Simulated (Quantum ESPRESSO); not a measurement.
# Atoms in NaMgF₃

NaMgF₃, cubic, space group Pm3̄m (No. 221), a = 3.830 Å. The picture shows the structure after relaxing cell and atoms with LDA in Quantum ESPRESSO.

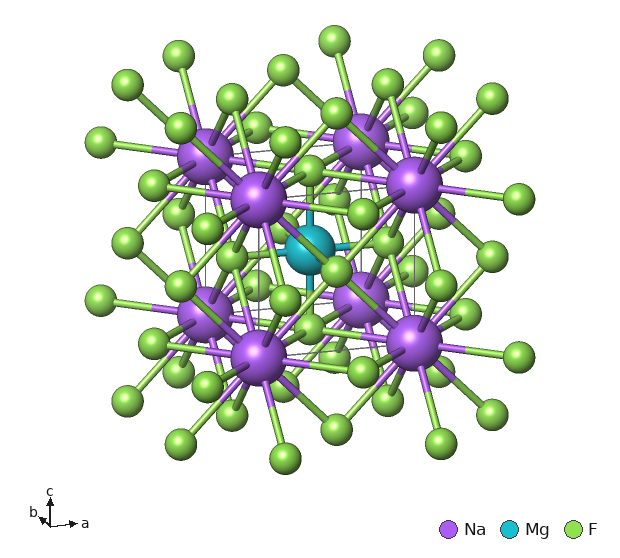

Atoms beyond the cell are drawn where they complete the neighbours of those inside.

**How many F atoms surround each Na, and how are they arranged?** Twelve F, at the corners of a regular cuboctahedron, 2.71 Å away.

**By how many F atoms is Mg surrounded, and in which shape?** Six F, at the corners of a regular octahedron, 1.91 Å away.

The structure is taken as given: this run doesn't tell whether it is the form that the compound takes at room conditions.

Measured cost: 37 s on 4 MPI ranks of Intel Xeon Platinum 8375C at 2.90GHz (Ice Lake), shared host (Quantum ESPRESSO's pw.x, cell relaxation, LDA, NaMgF3, 5 atoms, k-mesh 6×6×6, cutoff 1197.3 eV).

[This study's Quantum ESPRESSO runs used version 7.5.]
